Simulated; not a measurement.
**Geometry relaxation of C$_{2}$H$_{6}$AlFO**

- system: C$_{2}$H$_{6}$AlFO, SMILES C[CH2][Al]([OH])[F]
- method: RKS PBE0-D4/def2-TZVP

The geometry: PBE-D4/def2-SVP start. Figures and captions count atoms from 1; the log counts them from 0 in places.

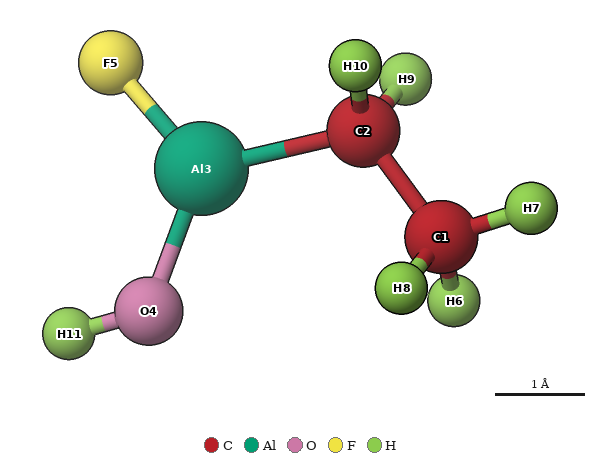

**Figure 1.** The structure as given in the input (ball-and-stick view, seen at a tilt; atoms are numbered from 1 in the order of the input). Sticks mark near contacts. Bond lengths as drawn: Al–C 1.95 Å, Al–F 1.68 Å, Al–O 1.71 Å, C–C 1.54 Å, C–H 1.11 Å and H–O 0.97 Å.

**Input**
```yaml
crystal:
  periodic: [false, false, false]
  atoms:
    - {symbol: C, position_ang: [-0.921487, 0.176258, -1.223495]}
    - {symbol: C, position_ang: [-0.552134, 0.722055, 0.165282]}
    - {symbol: Al, position_ang: [0.856271, -0.237262, 1.117553]}
    - {symbol: O, position_ang: [1.717718, -1.498305, 0.340056]}
    - {symbol: F, position_ang: [1.259233, 0.157153, 2.704468]}
    - {symbol: H, position_ang: [-1.297488, -0.865987, -1.170303]}
    - {symbol: H, position_ang: [-1.712300, 0.785527, -1.710691]}
    - {symbol: H, position_ang: [-0.048959, 0.162046, -1.907961]}
    - {symbol: H, position_ang: [-1.441817, 0.751350, 0.833973]}
    - {symbol: H, position_ang: [-0.223762, 1.784481, 0.098818]}
    - {symbol: H, position_ang: [2.430225, -1.994217, 0.772902]}
basis:
  gaussian: {orbitals: def2-TZVP}
hamiltonian: {xc: pbe0, dispersion: d4}
relax: {f_tol: 0.005, max_steps: 150}
```

Machine: 4 CPU threads, shared host.

**The program's output**
```
Functional definition: PBE0
  name "PBE0"
  cite "Adamo & Barone, J. Chem. Phys. 110, 6158 (1999) doi:10.1063/1.478522"
  cite "Perdew, Burke & Ernzerhof, Phys. Rev. Lett. 77, 3865 (1996) doi:10.1103/PhysRevLett.77.3865"
  parent pbe
  parameter a = 0.25
  parameter kappa = 0.804
  parameter beta = 0.06672455060314922
  exchange = (1 - a)*pbe_x(kappa = kappa, mu = beta*pi^2/3) + a*exact_x
  correlation = pbe_c(beta = beta)
1210 factors; their error is unknown
mean field evaluation 1: about -13515.6546 eV, gradient 8.5e1 eV
mean field evaluation 2: about -13497.8200 eV, gradient 1.3e2 eV
mean field evaluation 4: about -13529.0988 eV, gradient 7.1e0 eV
mean field evaluation 8: about -13529.2045 eV, gradient 4.1e-1 eV
mean field evaluation 16: about -13529.2048 eV, gradient 2.2e-5 eV
mean field -13529.20477662 eV, -497.1891051163 hartree, gradient 2.2e-5 eV, S^2 0.000000; 0 other end points of the search recorded, 0 dependent functions left out
the calculation of the forces begins
reference -13529.20481160 eV, -497.1891064018 hartree; 24, 24 occupied and 173, 173 virtual orbitals, 1210 factors
relax step   1: F+E_penalty+E_count = -13529.35983833 eV  Δ(F+E_penalty+E_count) = +0.000e0 eV  max|allowed force component| = 7.606e-1 eV/Å  Δτ_max = 0.0000 Å  (29 SCF iters, accepted)
these checks for a lower state are left out or cut short: starts, cluster_reference, orbital_swaps, neighbouring_geometries, increment
1210 factors; their error is unknown
mean field -13529.24684515 eV, -497.1906511062 hartree, gradient 2.5e-5 eV, S^2 0.000000; 0 other end points of the search recorded, 0 dependent functions left out
[... from here on the field's lines of each further geometry are left out, up to the last ...]
relax step   2: F+E_penalty+E_count = -13529.40238827 eV  Δ(F+E_penalty+E_count) = -4.255e-2 eV  max|allowed force component| = 4.560e-1 eV/Å  Δτ_max = 0.0253 Å  (32 SCF iters, accepted)
relax step   3: F+E_penalty+E_count = -13529.41110927 eV  Δ(F+E_penalty+E_count) = -8.721e-3 eV  max|allowed force component| = 3.883e-2 eV/Å  Δτ_max = 0.0202 Å  (32 SCF iters, accepted)
relax step   4: F+E_penalty+E_count = -13529.41127327 eV  Δ(F+E_penalty+E_count) = -1.640e-4 eV  max|allowed force component| = 3.158e-2 eV/Å  Δτ_max = 0.0083 Å  (32 SCF iters, accepted)
relax step   5: F+E_penalty+E_count = -13529.41138380 eV  Δ(F+E_penalty+E_count) = -1.105e-4 eV  max|allowed force component| = 2.640e-2 eV/Å  Δτ_max = 0.0056 Å  (32 SCF iters, accepted)
relax step   6: F+E_penalty+E_count = -13529.41159960 eV  Δ(F+E_penalty+E_count) = -2.158e-4 eV  max|allowed force component| = 7.328e-3 eV/Å  Δτ_max = 0.0157 Å  (31 SCF iters, accepted)
relax step   7: F+E_penalty+E_count = -13529.41165335 eV  Δ(F+E_penalty+E_count) = -5.375e-5 eV  max|allowed force component| = 4.713e-3 eV/Å  Δτ_max = 0.0131 Å  (31 SCF iters, accepted)
relax step   8: F+E_penalty+E_count = -13529.41174709 eV  Δ(F+E_penalty+E_count) = -9.374e-5 eV  max|allowed force component| = 1.877e-2 eV/Å  Δτ_max = 0.0516 Å  (30 SCF iters, accepted)
relax step   9: F+E_penalty+E_count = -13529.41177642 eV  Δ(F+E_penalty+E_count) = -2.933e-5 eV  max|allowed force component| = 1.230e-2 eV/Å  Δτ_max = 0.0081 Å  (32 SCF iters, accepted)
relax step  10: F+E_penalty+E_count = -13529.41180065 eV  Δ(F+E_penalty+E_count) = -2.423e-5 eV  max|allowed force component| = 4.315e-3 eV/Å  Δτ_max = 0.0108 Å  (32 SCF iters, accepted)
relax step  11: F+E_penalty+E_count = -13529.41179829 eV  Δ(F+E_penalty+E_count) = +2.356e-6 eV  max|allowed force component| = 7.114e-3 eV/Å  Δτ_max = 0.0100 Å  (32 SCF iters, rejected (line search))
relax step  12: F+E_penalty+E_count = -13529.41179894 eV  Δ(F+E_penalty+E_count) = +1.714e-6 eV  max|allowed force component| = 5.996e-3 eV/Å  Δτ_max = 0.0049 Å  (33 SCF iters, rejected (line search))
the calculation of the forces begins
reference -13529.25582672 eV, -497.1909811730 hartree; 24, 24 occupied and 173, 173 virtual orbitals, 1210 factors
relax step  13: F+E_penalty+E_count = -13529.41180329 eV  Δ(F+E_penalty+E_count) = -2.640e-6 eV  max|allowed force component| = 6.991e-4 eV/Å  Δτ_max = 0.0023 Å  (33 SCF iters, accepted)
```

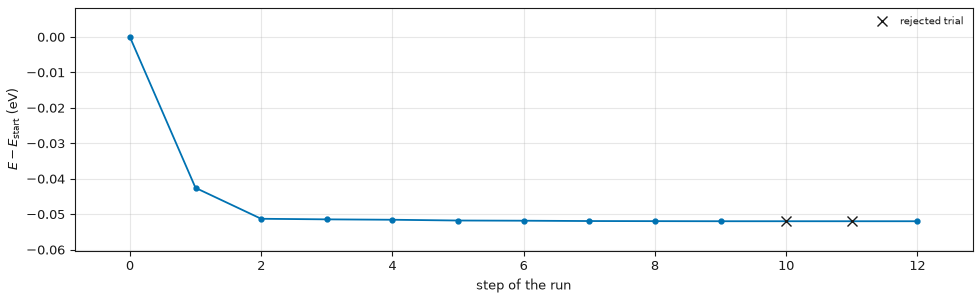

**Figure 2.** Progress of the relaxation, step by step (the first geometry is step 0 here and step 1 in the log).

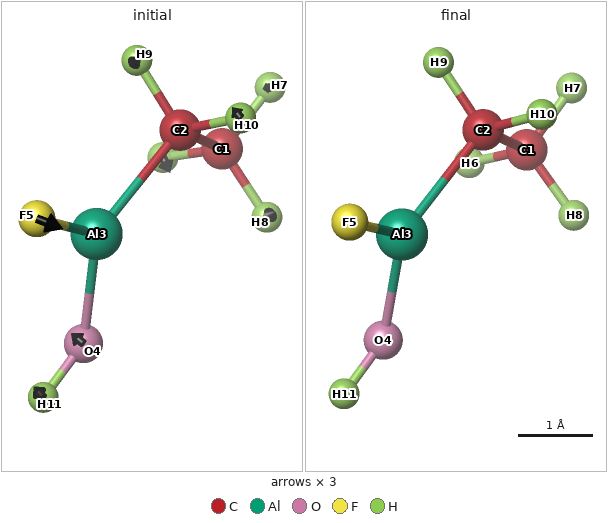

**Figure 3.** Before (left) and after (right) the relaxation, at one scale (ball-and-stick view, seen at a tilt). The black arrows give the displacements, magnified 3 times. After 12 geometry steps the energy has fallen by 0.052 eV. Largest force component: 0.76 eV/Å at the start, 0.0007 eV/Å at the end. The line search rejected the trial steps at points 10, 11 (counted from 0) and went back. The largest move after the best rigid fit is that of F5, 0.13 Å. Largest moves by element: F 0.13 Å, H 0.08 Å, O 0.08 Å, C 0.02 Å, Al 0.02 Å. Distances before and after: Al3–F5 1.684 → 1.654 Å, Al3–O4 1.714 → 1.690 Å, C2–H10 1.114 → 1.097 Å, C1–H6 1.109 → 1.092 Å. (Atoms are counted from 1 in the order of the input.)

```
1210 factors; their error is unknown
mean field -13529.25579190 eV, -497.1909798933 hartree, gradient 2.4e-5 eV, S^2 0.000000; 1 other end points of the search recorded, 0 dependent functions left out
the calculation of the forces begins
reference -13529.25582672 eV, -497.1909811729 hartree; 24, 24 occupied and 173, 173 virtual orbitals, 1210 factors
Total energy: -13529.41183811 eV, -497.1967144859 hartree
Atom 0 at    -0.899708     0.186682    -1.220807 Å, force     0.000130     0.000001    -0.000288 eV/Å
Atom 1 at    -0.558308     0.711519     0.173930 Å, force    -0.000344    -0.000135     0.000282 eV/Å
Atom 2 at     0.863775    -0.228360     1.100572 Å, force     0.000554     0.000699    -0.000119 eV/Å
Atom 3 at     1.656495    -1.532424     0.375190 Å, force    -0.000225    -0.000228    -0.000192 eV/Å
Atom 4 at     1.327646     0.231512     2.620375 Å, force     0.000002    -0.000280    -0.000105 eV/Å
Atom 5 at    -1.218628    -0.857679    -1.192499 Å, force    -0.000079    -0.000309     0.000198 eV/Å
Atom 6 at    -1.706414     0.763481    -1.682270 Å, force    -0.000166     0.000112     0.000017 eV/Å
Atom 7 at    -0.038867     0.232781    -1.891627 Å, force     0.000340     0.000178    -0.000192 eV/Å
Atom 8 at    -1.444207     0.690935     0.820586 Å, force    -0.000337    -0.000122     0.000164 eV/Å
Atom 9 at    -0.278375     1.771276     0.128398 Å, force     0.000200     0.000072    -0.000051 eV/Å
Atom 10 at     2.362091    -2.026624     0.788754 Å, force    -0.000075     0.000012     0.000287 eV/Å
Dipole moment:    -0.035026    -0.042579    -0.127243 e Å
```

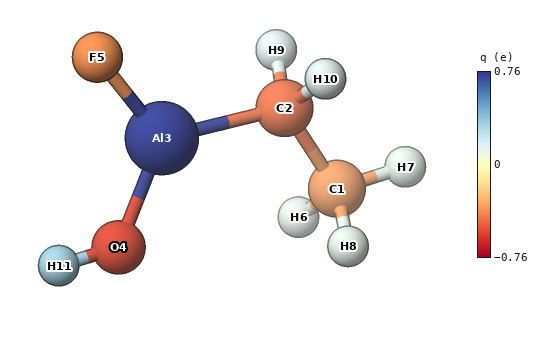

**Figure 4.** Mulliken charges, as the colour of each atom (ball-and-stick view, seen at a tilt; atoms are numbered from 1 in the order of the input). By element: C −0.43 to −0.35, Al +0.73, O −0.54, F −0.36 and H +0.12 to +0.32 e.

**Key numbers**

- outcome: converged
- total energy: −13529.4118 eV
- mean-field energy: −13529.2558 eV
- dispersion energy: −0.1560 eV
- SCF solution under orbital rotations: stable
- largest force (length of the vector) at the end: 0.001 eV/Å
- dipole moment: 0.67 D
- wall time: 2 min (CPU time 4.6 min)
- peak memory: 0.49 GiB

Hardware: 4 threads of Arm Neoverse V2. The machine was shared with other jobs. The program was a development build.
